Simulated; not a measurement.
# CH₃BF₂: reading failed and doubtful runs

Aim: try 3 inputs for CH₃BF₂ as typed, read how each ends, and find what has to change.

The runs use an electronic-structure code, Gaussian basis; the settings change from run to run.

### Step 1. The geometry

The structure was relaxed beforehand with PBE0-D4 in a triple-zeta def2 set.

SMILES `BC(F)F`, 7 atoms, charge 0, spin multiplicity 1.

Atoms are counted from 1 here; the program's logs count them from 0.

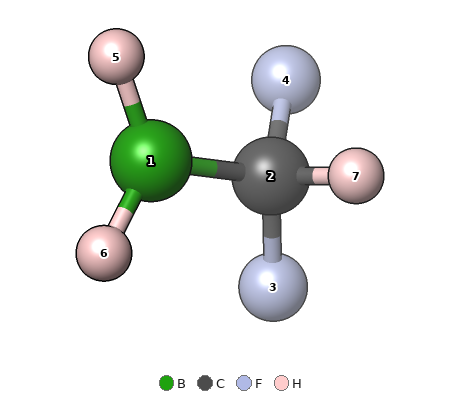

The geometry (boron green, carbon dark grey, fluorine light blue, hydrogen pink); atoms are numbered from 1 in the order of the file.

### Step 2. Attempt 1

Contents of in.yaml:

```yaml
crystal:
  periodic: [false, false, false]
  atoms:
    - {symbol: B, position_ang: [-1.102128, 1.711428, -0.212500]}
    - {symbol: C, position_ang: [0.782910, -1.180934, 0.112467]}
    - {symbol: F, position_ang: [1.390200, -1.932354, 2.954481]}
    - {symbol: F, position_ang: [-0.442935, -3.591945, -1.189488]}
    - {symbol: H, position_ang: [-2.574261, 2.030130, -2.356641]}
    - {symbol: H, position_ang: [-0.839729, 3.603848, 1.580796]}
    - {symbol: H, position_ang: [2.920581, -0.789993, -0.989657]}
basis:
  gaussian: {orbitals: def2-TZVPP, fitting: {mean_field: def2-universal-jkfit}}
hamiltonian: {xc: {name: wPBEh}}
output: {forces: true}
```

The run is started by

```
dft run in.yaml --threads 2 --pin off --events-out ev --progress --plain --max-ram 4352MiB
```

Log (excerpt; [...] marks lines left out):

```text
Functional definition: wPBEh
  name "wPBEh"
  cite "Heyd, Scuseria & Ernzerhof, J. Chem. Phys. 118, 8207 (2003) doi:10.1063/1.1564060"
  cite "Krukau, Vydrov, Izmaylov & Scuseria, J. Chem. Phys. 125, 224106 (2006) doi:10.1063/1.2404663"
  cite "Heyd & Scuseria, J. Chem. Phys. 120, 7274 (2004) doi:10.1063/1.1668634"
  cite "Ernzerhof & Perdew, J. Chem. Phys. 109, 3313 (1998) doi:10.1063/1.476928"
  cite "Perdew, Burke & Ernzerhof, Phys. Rev. Lett. 77, 3865 (1996) doi:10.1103/PhysRevLett.77.3865"
  parent pbe
[...]
358 factors; integrals over basis functions are off by at most 1.6e0 eV
358 factors; integrals over basis functions are off by at most 1.8e-7 eV
[...]
mean field -7162.41415098 eV, -263.2138651897 hartree, gradient 1.3e-5 eV, S^2 0.000000; 8 other end points of the search recorded, 0 dependent functions left out
[...]
reference -7162.41419683 eV, -263.2138668747 hartree; 16, 16 occupied and 150, 150 virtual orbitals, 358 factors
Total energy: -7162.41419683 eV, -263.2138668747 hartree
Atom 0 at    -1.102128     1.711428    -0.212500 Å, force    -0.572592     1.025385    -0.157474 eV/Å
Atom 1 at     0.782910    -1.180934     0.112467 Å, force     1.566858    -0.637969    -0.437504 eV/Å
Atom 2 at     1.390200    -1.932354     2.954481 Å, force    -0.230510     0.396121    -1.206789 eV/Å
Atom 3 at    -0.442935    -3.591945    -1.189488 Å, force     0.519787     1.075332     0.489412 eV/Å
Atom 4 at    -2.574261     2.030130    -2.356641 Å, force     0.850283    -0.269900     1.186495 eV/Å
Atom 5 at    -0.839729     3.603848     1.580796 Å, force    -0.095456    -1.128009    -0.960385 eV/Å
Atom 6 at     2.920581    -0.789993    -0.989657 Å, force    -2.038370    -0.460960     1.086245 eV/Å
Dipole moment:    -0.388289     2.461762    -0.814243 e Å
```

Wall time 17 s (2 threads of Arm Neoverse V1, shared host); peak memory 0.25 GiB.

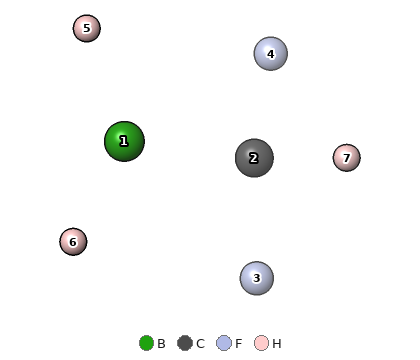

The geometry of this input.

What is wrong: It ended without an error, which proves nothing about the input. The geometry is stretched to more than twice its size. The shortest distance is 2.44 Å (C2–H7), against 1.11 Å in the relaxed molecule. Its energy is no property of the relaxed molecule. Fix: use the relaxed coordinates.

### Step 3. Attempt 2

Contents of in.yaml:

```yaml
crystal:
  periodic: [false, false, false]
  atoms:
    - {symbol: B, position_ang: [-0.336650, 0.448083, -0.055636]}
    - {symbol: C, position_ang: [0.239143, -0.360722, 0.034354]}
    - {symbol: F, position_ang: [0.424643, -0.505926, 0.773537]}
    - {symbol: F, position_ang: [-0.115968, -0.940436, -0.311430]}
    - {symbol: H, position_ang: [-0.673988, 0.531525, -0.617011]}
    - {symbol: H, position_ang: [-0.256499, 0.943553, 0.413881]}
    - {symbol: H, position_ang: [0.892105, -0.241307, -0.302295]}
basis:
  gaussian: {orbitals: def2-SVP}
hamiltonian: {xc: {name: wB97M-V}, pseudopotentials: {relativity: none}}
```

Same command.

Log (excerpt; [...] marks lines left out):

```text
Functional definition: wB97M-V
  name "wB97M-V"
  cite "Mardirossian & Head-Gordon, J. Chem. Phys. 144, 214110 (2016) doi:10.1063/1.4952647"
  cite "Becke, J. Chem. Phys. 107, 8554 (1997) doi:10.1063/1.475007"
  cite "Vydrov & Van Voorhis, J. Chem. Phys. 133, 244103 (2010) doi:10.1063/1.3521275"
  # Of w^i u^j: cxij and so on, Table III.
[...]
  gx(w, u) = 1 - cx + cx01*u + cx10*w
  gss(w, u) = css00 + css04*u^4 + css10*w + css20*w^2 + css43*w^4*u^3
  gos(w, u) = cos00 + cos10*w + (cos20 + cos21*u)*w^2 + (cos60 + cos61*u)*w^6
[...]
      + integral(e_c_pw_mod_opposite_spin*gos(b97_w_opposite, b97_u_opposite)) + vv10(b, c)
782 factors; their error is unknown
180 factors; integrals over basis functions are off by at most 4.2e-6 eV
[...]
mean field -7072.29066389 eV, -259.9018881273 hartree, gradient 4.1e-5 eV, S^2 0.000000; 0 other end points of the search recorded, 0 dependent functions left out
reference -7072.29069702 eV, -259.9018893446 hartree; 16, 16 occupied and 55, 55 virtual orbitals, 782 factors
Total energy: -7072.29069702 eV, -259.9018893446 hartree
```

It took 4 s on 2 threads of Arm Neoverse V1, shared host.

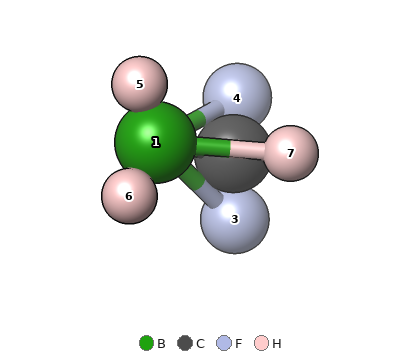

The geometry of this input.

Diagnosis: It ended without an error, which proves nothing about the input. The geometry is squeezed well below its size. The shortest distance is 0.66 Å (B1–H5), against 1.11 Å in the relaxed molecule. Its coordinates are also moved off the relaxed structure. Its energy is no property of the relaxed molecule. Fix: use the relaxed coordinates.

### Step 4. Attempt 3

Contents of in.yaml:

```yaml
crystal:
  periodic: [false, false, false]
  atoms:
    - {symbol: B, position_ang: [-0.459069, 0.788162, -0.147418]}
    - {symbol: C, position_ang: [0.402779, -0.685548, -0.043934]}
    - {symbol: F, position_ang: [0.731221, -0.916092, 1.483582]}
    - {symbol: F, position_ang: [-0.087866, -1.666098, -0.617850]}
    - {symbol: H, position_ang: [-1.092386, 0.951078, -1.145511]}
    - {symbol: H, position_ang: [-0.281990, 1.645052, 0.798039]}
    - {symbol: H, position_ang: [1.400963, -0.275270, -0.491567]}
basis:
  gaussian: {orbitals: x2c-TZVPPall}
magnetization: {spin_polarized: true, initial_magnetization: 0}
hamiltonian: {xc: {name: HSE06}, dispersion: d4, pseudopotentials: {relativity: none}}
accuracy: high
smearing: {width: 0.1}
output: {forces: true}
```

Same command.

Log:

```text
Error: YAML parse error: error: line 16 column 1: unknown field `smearing`, expected one of crystal, accuracy, basis, kpoints, hamiltonian, magnetization, projection, total_charge, correlation, batch, efield, external_charges, scf, relax, neb, saddle, md, ramp, phonons, dielectric, real_time, elastic, magnetic_configurations, gw, evaluate, workflow, output, checkpoint, execution
  --> <input>:16:1
   |
14 | hamiltonian: {xc: {name: HSE06}, dispersion: d4, pseudopotentials…
15 | accuracy: high
16 | smearing: {width: 0.1}
   | ^ unknown field `smearing`, expected one of crystal, accuracy, basis, kpoints, hamiltonian, magnetization, projection, total_charge, correlation, batch, efield, external_charges, scf, relax, neb, saddle, md, ramp, phonons, dielectric, real_time, elastic, magnetic_configurations, gw, evaluate, workflow, output, checkpoint, execution
17 | output: {forces: true}
   |
```

Run time: 0.05 s. Hardware: 2 threads of Arm Neoverse V1, shared host.

What is wrong: Refused before any calculation. The input holds a key that doesn't belong there. Its coordinates are also moved off the relaxed structure. Cure: remove the key, or spell it as the input reference has it.

### Step 5. Summary

```csv
attempt,level,ended,cause,time
1,wPBEh/def2-TZVPP,converged,the geometry is stretched to more than twice its size,17 s
2,wB97M-V/def2-SVP,converged,the geometry is squeezed well below its size,4 s
3,HSE06/x2c-TZVPPall,refused,the input holds a key that doesn't belong there,0.05 s
```

In words: 2 converged, 1 refused. A refusal costs next to no computing time. The dangerous case is the input that converges on a wrong geometry, charge, spin, basis or grid: often only a look at the input shows it.
